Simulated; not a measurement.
# Heat capacity of Na from its phonons

Na (space group Im3̄m, No. 229); a = 4.196 Å. The phonons behind the curve were computed with PBE from force constants that density-functional perturbation theory gave on 4 × 4 × 4 wavevectors (a plane-wave cutoff of 420 eV and 16 × 16 × 16 k-points), at the computed lattice constants.

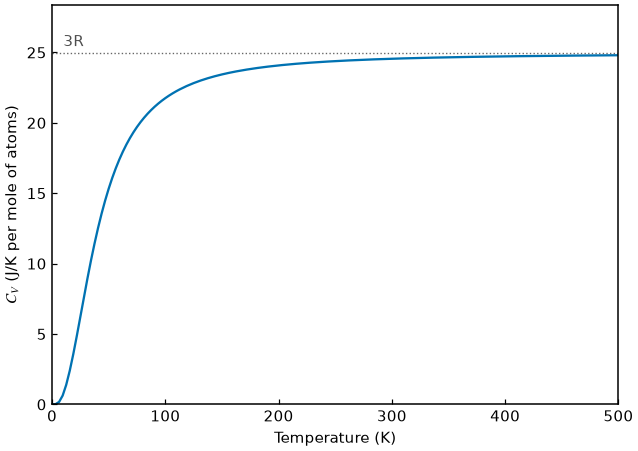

At 300 K the heat capacity is 24.6 J/K per mole of atoms, 98 % of the classical 3R = 24.9. Half of 3R is reached at 40 K and 90 % at 115 K. The highest phonon frequency is 128 cm⁻¹, which corresponds to 185 K: far below that temperature the stiffest modes are hardly excited. All of this is harmonic, at constant volume.

Cost of the run (DFPT phonons, PBE, Na, 1 atom, k-mesh 16×16×16, cutoff 420 eV, q-mesh 4×4×4): 96 s of wall time on 4 threads of Arm Neoverse V1, shared host.
